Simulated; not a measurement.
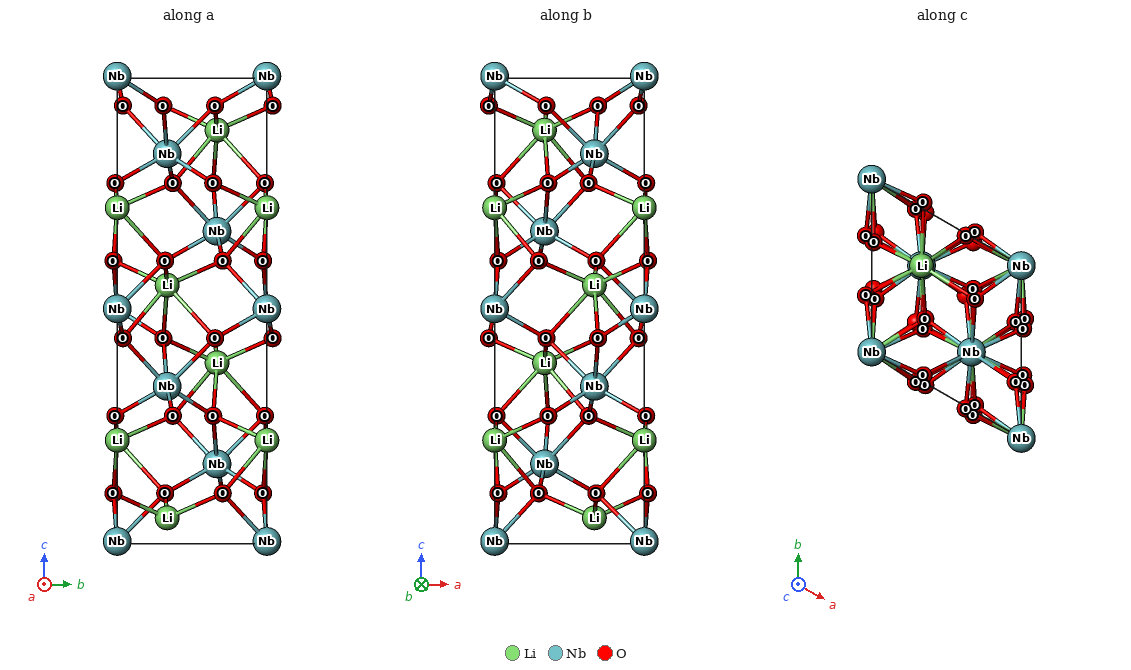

Structure drawing (ball-and-stick), viewed along the a axis, along the b axis and along the c axis. Lines trace the edges of the conventional unit cell.

Cell constants: a = 5.081 Å, b = 5.081 Å, c = 13.678 Å, α = 90.00°, β = 90.00°, γ = 120.00°.

The composition is LiNbO₃.

Q: What are the crystal system and the lattice centring?

A: Rhombohedral (trigonal R) lattice; the crystal system is trigonal.

Q: Which atoms are bonded to Li?

A: Each Li has six O at about 2.0 to 2.2 Å.

Q: How is Nb coordinated?

A: Six O in a distorted octahedral arrangement at about 1.9 to 2.1 Å.

Q: Describe the connectivity.

A: The bonds build a three-dimensional framework.

It goes back to a structure as deposited in the Crystallography Open Database. The cell was then strained or its atoms displaced on purpose. The atoms were relaxed in a fixed cell with the program, DFT, PBE, plane-wave PAW, scalar-relativistic, frozen cores.

At this level of theory the cell isn't at rest (compressed, at 8 GPa), so its distances can differ from those at equilibrium, the more so the softer the solid.

The run behind this (10 atoms in its input) took 11 s (wall time) on 4 threads of Intel Xeon 6975P-C (Granite Rapids), with a peak memory of 0.57 GiB. The command was `dft run input.yaml --threads 4 --pin off --max-ram 8192MiB --backend cpu --events-out ev --progress --plain --runs-dir out`. The host was shared, so the time is rough. The program was a development build.
